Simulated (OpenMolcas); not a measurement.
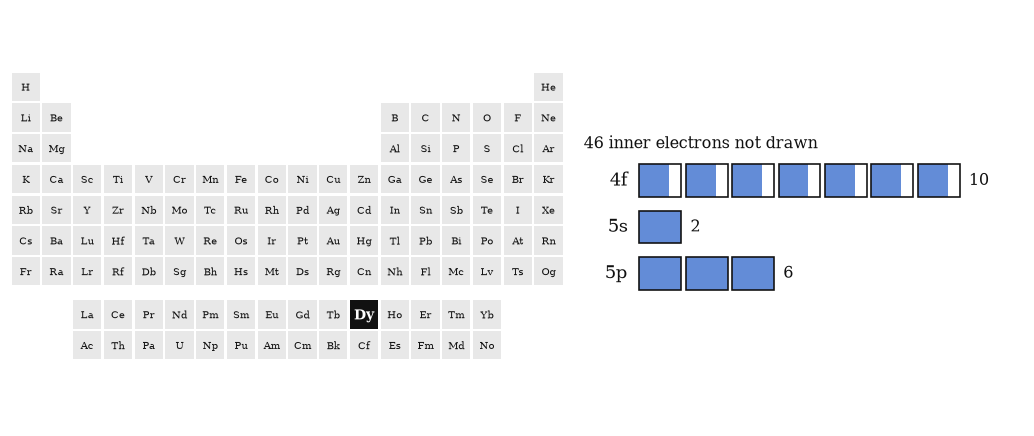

Left, the place of dysprosium in the periodic table; right, the outer shells of the leading configuration of the lowest level: a box for each of the 2l + 1 orbitals, shaded by the share of the shell that is filled, with the electron count at the right.

Run report: Dy²⁺, multiconfigurational calculation (part 1 of 2)

- system: Dy²⁺, among 6 point charges of −1 e at 2.73 Å, octahedron (Oh), whose field is part of the energies.
- method: state-averaged CASSCF, active space 10 electrons in the shell 4f, basis ANO-RCC-VDZP, DKH2 scalar Hamiltonian, spin-orbit coupling by RASSI with atomic mean-field integrals (OpenMolcas)

### Input
```
&GATEWAY
Coord
1

Dy 0.0 0.0 0.0
Basis=ANO-RCC-VDZP
Group=XYZ
NoMove
AngMom=0.0 0.0 0.0
AMFI
XField
3 Angstrom 0
2.730000 0.000000 0.000000 -1.000000
0.000000 2.730000 0.000000 -1.000000
0.000000 0.000000 2.730000 -1.000000
&SEWARD
&RASSCF
FileOrb=start.orb
Symmetry=1
Spin=5
nActEl=10 0 0
Inactive=15 12
Ras2=0 7
CIRoot=35 35 1
SDav=35
CIMx=300
Iter=120 100
PrWF=0.3
OrbListing=Nothing
MaxOrb=0
>>> COPY $Project.JobIph JOB001
&RASSCF
FileOrb=start.orb
Symmetry=1
Spin=3
nActEl=10 0 0
Inactive=15 12
Ras2=0 7
CIRoot=162 162 1
SDav=210
CIMx=300
Iter=120 100
PrWF=0.3
OrbListing=Nothing
MaxOrb=0
CIOnly
>>> COPY $Project.JobIph JOB002
&RASSCF
FileOrb=start.orb
Symmetry=1
Spin=1
nActEl=10 0 0
Inactive=15 12
Ras2=0 7
CIRoot=162 162 1
SDav=196
CIMx=300
Iter=120 100
PrWF=0.3
OrbListing=Nothing
MaxOrb=0
CIOnly
>>> COPY $Project.JobIph JOB003
&RASSI
NrOfJobIphs=3 33 106 31
1 2 3 4 5 6 7 8 9 10 11 12 13 14 15 16 17 18 19 20 21 22 23 24 25 26 27
28 29 30 31 32 33
1 2 3 4 5 6 7 8 9 10 11 12 13 14 15 16 17 18 19 20 21 22 23 24 25 26 27
28 29 30 31 32 33 34 35 36 37 38 39 40 41 42 43 44 45 46 47 48 49 50 51
52 53 54 55 56 57 58 59 60 61 62 63 64 65 66 67 68 69 70 71 72 73 74 75
76 77 78 79 80 81 82 83 84 85 86 87 88 89 90 91 92 93 94 95 96 97 98 99
100 101 102 103 104 105 106
1 2 3 4 5 6 7 8 9 10 11 12 13 14 15 16 17 18 19 20 21 22 23 24 25 26 27
28 29 30 31
IphNames
JOB001
JOB002
JOB003
EJob
SpinOrbit
DIPRint=1.0
SOCoupling=1000.0
Subsets=2
Property=9
'ANGMOM' 1 'ANGMOM' 2 'ANGMOM' 3 'MLTPL  1' 1 'MLTPL  1' 2 'MLTPL  1' 3
'AMFI' 1 'AMFI' 2 'AMFI' 3
SOProperty=3
'ANGMOM' 1 'ANGMOM' 2 'ANGMOM' 3
```

The file start.orb holds starting orbitals from an earlier step. A driver script formed the levels outside the program, from RASSI's spin-orbit matrix and the active-space energies, averaged over the components of each term or state.

### Output (extracts)
```
--- SEWARD ---
Basis set label: DY.ANO-RCC...7S6P4D2F1G.

      Electronic valence basis set:
      ------------------
      Associated Effective Charge  66.000000 au
      Associated Actual Charge     66.000000 au
      Nuclear Model: Point charge

      Shell  nPrim  nBasis  Cartesian Spherical Contaminant
         s      25       7        X
         p      22       6        X
         d      15       4                 X
         f      11       2                 X
         g       4       1                 X
                  Relativistic Douglas-Kroll-Hess integrals:
                    - DKH order of Hamiltonian: 2
                    - DKH order of Properties : 0
                  Atomic mean-field integrals
--- RASSCF ---
Wave function specifications:
      -----------------------------

      Number of closed shell electrons          54
      Number of electrons in active shells      10
      Max number of holes in RAS1 space          0
      Max nr of electrons in RAS3 space          0
      Number of inactive orbitals               27
      Number of active orbitals                  7
      Number of secondary orbitals              34
      Spin quantum number                      2.0
      State symmetry                             1
Orbital specifications:
      -----------------------

      Symmetry species                           1   2
                                                ag  au
      Frozen orbitals                            0   0
      Inactive orbitals                         15  12
      Active orbitals                            0   7
      RAS1 orbitals                              0   0
      RAS2 orbitals                              0   7
      RAS3 orbitals                              0   0
      Secondary orbitals                        21  13
      Deleted orbitals                           0   0
      Number of basis functions                 36  32
      Number of CSFs                            35
      Number of root(s) required                35
      Iter CI   SX   CI       RASSCF       Energy    max ROT     max BLB   max BLB  Level Ln srch  Step   QN
          iter iter root      energy       change     param      element    value   shift minimum  type update
 Nr of preliminary CI iterations:   1
      Total energies have been shifted. Add               -12000.00 au
        1   1    9    0  -148.00838539    0.00E+00   3.08E-02   14  27 2 -1.12E-01*  0.01   0.00    SX    NO
        2   1    8    0  -148.00323893    5.15E-03* -3.59E-02   16  29 2  1.37E-01*  0.00   0.00    SX    NO
        3   1    9    0  -147.99183784    1.14E-02*  4.50E-02   14  27 2 -1.68E-01*  0.06   0.00    SX    NO
        4   1    8    0  -147.97453705    1.73E-02* -5.44E-02   14  27 2  2.13E-01*  0.00   0.00    SX    NO
        5   1    9    0  -147.95402207    2.05E-02* -3.54E-02   14  27 2 -2.45E-01*  0.13   0.45    SX   YES
        6   1    8    0  -148.02142860   -6.74E-02*  6.24E-03   16  29 2  4.89E-02*  0.00   0.84    QN   YES
        7   1    7    0  -148.02406894   -2.64E-03*  5.18E-04   14  27 2 -3.58E-03*  0.00   0.93    QN   YES
        8   1    7    0  -148.02408602   -1.71E-05*  5.66E-05   12  20 1  1.18E-04*  0.00   1.00    QN   YES
        9   1    6    0  -148.02408605   -2.95E-08* -1.09E-05    9  25 2 -1.23E-05   0.00   1.03    QN   YES
       10   1    4    0  -148.02408605   -5.49E-10  -1.45E-06   12  25 1  2.68E-06   0.00   0.91    QN   YES
      Convergence after 10 iterations
       11   1    4    0  -148.02408605   -4.73E-11  -1.45E-06   10  18 1 -2.26E-07   0.00   0.91    QN   YES
      Natural orbitals and occupation numbers for root  1
      sym 2:   1.837422   1.837421   1.162578   1.162579   1.837422   1.000000   1.162578
      Natural orbitals and occupation numbers for root  2
      sym 2:   1.508796   1.406582   1.470442   1.593310   1.611742   1.388138   1.020990
      Natural orbitals and occupation numbers for root  3
      sym 2:   1.459453   1.558848   1.004793   1.486663   1.508745   1.441045   1.540452
::    RASSCF root number  1 Total energy: -12148.09906275
::    RASSCF root number  2 Total energy: -12148.09905340
::    RASSCF root number  3 Total energy: -12148.09905340
::    RASSCF root number  4 Total energy: -12148.09905340
::    RASSCF root number  5 Total energy: -12148.09904896
::    RASSCF root number  6 Total energy: -12148.09904896
::    RASSCF root number  7 Total energy: -12148.09870728
::    RASSCF root number  8 Total energy: -12148.09870728
::    RASSCF root number  9 Total energy: -12148.09870728
::    RASSCF root number 10 Total energy: -12148.09866910
::    RASSCF root number 11 Total energy: -12148.09866910
::    RASSCF root number 12 Total energy: -12148.09866910
::    RASSCF root number 13 Total energy: -12148.09861536
::    RASSCF root number 14 Total energy: -12148.02427020
::    RASSCF root number 15 Total energy: -12148.02427020
::    RASSCF root number 16 Total energy: -12148.02427020
::    RASSCF root number 17 Total energy: -12148.02409180
::    RASSCF root number 18 Total energy: -12148.02401574
::    RASSCF root number 19 Total energy: -12148.02401574
::    RASSCF root number 20 Total energy: -12148.02401574
::    RASSCF root number 21 Total energy: -12148.02376119
::    RASSCF root number 22 Total energy: -12147.98188598
::    RASSCF root number 23 Total energy: -12147.98188598
::    RASSCF root number 24 Total energy: -12147.98188598
::    RASSCF root number 25 Total energy: -12147.98132158
::    RASSCF root number 26 Total energy: -12147.98132158
::    RASSCF root number 27 Total energy: -12147.98107254
::    RASSCF root number 28 Total energy: -12147.98107254
::    RASSCF root number 29 Total energy: -12147.98107254
::    RASSCF root number 30 Total energy: -12147.98072360
--- RASSCF ---
Wave function specifications:
      -----------------------------

      Number of closed shell electrons          54
      Number of electrons in active shells      10
      Max number of holes in RAS1 space          0
      Max nr of electrons in RAS3 space          0
      Number of inactive orbitals               27
      Number of active orbitals                  7
      Number of secondary orbitals              34
      Spin quantum number                      1.0
      State symmetry                             1
Orbital specifications:
      -----------------------

      Symmetry species                           1   2
                                                ag  au
      Frozen orbitals                            0   0
      Inactive orbitals                         15  12
      Active orbitals                            0   7
      RAS1 orbitals                              0   0
      RAS2 orbitals                              0   7
      RAS3 orbitals                              0   0
      Secondary orbitals                        21  13
      Deleted orbitals                           0   0
      Number of basis functions                 36  32
      Number of CSFs                           210
      Number of root(s) required               162
      Iter CI   SX   CI       RASSCF       Energy    max ROT     max BLB   max BLB  Level Ln srch  Step   QN
          iter iter root      energy       change     param      element    value   shift minimum  type update
 Nr of preliminary CI iterations:   1
        1   1    0    0-12147.92288663    0.00E+00   0.00E+00   19  32 2 -7.84E-03*  0.00   0.00    SX    NO
      Natural orbitals and occupation numbers for root  1
      sym 2:   1.408990   1.408485   1.440748   1.442102   1.437749   1.433563   1.428363
      Natural orbitals and occupation numbers for root  2
      sym 2:   1.441536   1.436954   1.409912   1.428219   1.411231   1.433545   1.438602
      Natural orbitals and occupation numbers for root  3
      sym 2:   1.436741   1.410288   1.440979   1.433554   1.439175   1.428422   1.410841
::    RASSCF root number  1 Total energy: -12148.01022986
::    RASSCF root number  2 Total energy: -12148.01022986
::    RASSCF root number  3 Total energy: -12148.01022986
::    RASSCF root number  4 Total energy: -12148.01022627
::    RASSCF root number  5 Total energy: -12148.01022627
::    RASSCF root number  6 Total energy: -12148.01022627
::    RASSCF root number  7 Total energy: -12148.01016356
::    RASSCF root number  8 Total energy: -12148.01015182
::    RASSCF root number  9 Total energy: -12148.01015182
::    RASSCF root number 10 Total energy: -12148.01015182
::    RASSCF root number 11 Total energy: -12148.01014444
::    RASSCF root number 12 Total energy: -12148.01014444
::    RASSCF root number 13 Total energy: -12148.01012847
::    RASSCF root number 14 Total energy: -12148.01012847
::    RASSCF root number 15 Total energy: -12148.01012847
::    RASSCF root number 16 Total energy: -12147.98559151
::    RASSCF root number 17 Total energy: -12147.98559151
::    RASSCF root number 18 Total energy: -12147.98559151
::    RASSCF root number 19 Total energy: -12147.98552974
::    RASSCF root number 20 Total energy: -12147.98552974
::    RASSCF root number 21 Total energy: -12147.98552974
::    RASSCF root number 22 Total energy: -12147.98528366
::    RASSCF root number 23 Total energy: -12147.98528366
::    RASSCF root number 24 Total energy: -12147.98523375
::    RASSCF root number 25 Total energy: -12147.98523375
::    RASSCF root number 26 Total energy: -12147.98523375
::    RASSCF root number 27 Total energy: -12147.97596757
::    RASSCF root number 28 Total energy: -12147.97596757
::    RASSCF root number 29 Total energy: -12147.97595652
::    RASSCF root number 30 Total energy: -12147.97595652
--- RASSCF ---
Wave function specifications:
      -----------------------------

      Number of closed shell electrons          54
      Number of electrons in active shells      10
      Max number of holes in RAS1 space          0
      Max nr of electrons in RAS3 space          0
      Number of inactive orbitals               27
      Number of active orbitals                  7
      Number of secondary orbitals              34
      Spin quantum number                      0.0
      State symmetry                             1
Orbital specifications:
      -----------------------

      Symmetry species                           1   2
                                                ag  au
      Frozen orbitals                            0   0
      Inactive orbitals                         15  12
      Active orbitals                            0   7
      RAS1 orbitals                              0   0
      RAS2 orbitals                              0   7
      RAS3 orbitals                              0   0
      Secondary orbitals                        21  13
      Deleted orbitals                           0   0
      Number of basis functions                 36  32
      Number of CSFs                           196
      Number of root(s) required               162
      Iter CI   SX   CI       RASSCF       Energy    max ROT     max BLB   max BLB  Level Ln srch  Step   QN
          iter iter root      energy       change     param      element    value   shift minimum  type update
 Nr of preliminary CI iterations:   1
        1   1    0    0-12147.84773603    0.00E+00   0.00E+00   19  32 2 -1.36E-02*  0.00   0.00    SX    NO
      Natural orbitals and occupation numbers for root  1
      sym 2:   1.256167   1.386234   1.523007   1.247985   1.575757   1.495215   1.515636
      Natural orbitals and occupation numbers for root  2
      sym 2:   1.609123   1.614182   1.385129   1.354214   1.393559   1.386234   1.257558
      Natural orbitals and occupation numbers for root  3
      sym 2:   1.196148   1.270679   1.672807   1.319554   1.419601   1.505556   1.615656
::    RASSCF root number  1 Total energy: -12147.95599221
::    RASSCF root number  2 Total energy: -12147.95599221
::    RASSCF root number  3 Total energy: -12147.95599217
::    RASSCF root number  4 Total energy: -12147.95599217
::    RASSCF root number  5 Total energy: -12147.95599217
::    RASSCF root number  6 Total energy: -12147.95596993
::    RASSCF root number  7 Total energy: -12147.95596993
::    RASSCF root number  8 Total energy: -12147.95596993
::    RASSCF root number  9 Total energy: -12147.95594652
::    RASSCF root number 10 Total energy: -12147.95594652
::    RASSCF root number 11 Total energy: -12147.95594652
::    RASSCF root number 12 Total energy: -12147.95585042
::    RASSCF root number 13 Total energy: -12147.95583225
::    RASSCF root number 14 Total energy: -12147.95583225
::    RASSCF root number 15 Total energy: -12147.95583225
::    RASSCF root number 16 Total energy: -12147.95582585
::    RASSCF root number 17 Total energy: -12147.95582585
::    RASSCF root number 18 Total energy: -12147.93990622
::    RASSCF root number 19 Total energy: -12147.93990622
::    RASSCF root number 20 Total energy: -12147.93990622
::    RASSCF root number 21 Total energy: -12147.93941704
::    RASSCF root number 22 Total energy: -12147.93941704
::    RASSCF root number 23 Total energy: -12147.92776179
::    RASSCF root number 24 Total energy: -12147.92749236
::    RASSCF root number 25 Total energy: -12147.92749236
::    RASSCF root number 26 Total energy: -12147.92749236
::    RASSCF root number 27 Total energy: -12147.92729045
::    RASSCF root number 28 Total energy: -12147.92729045
::    RASSCF root number 29 Total energy: -12147.92679602
::    RASSCF root number 30 Total energy: -12147.92679602
```

(Continued in part 2.) Outcome of the run: converged.

Cost: the OpenMolcas run behind this needed 51 s of wall time on one thread (processor not recorded).
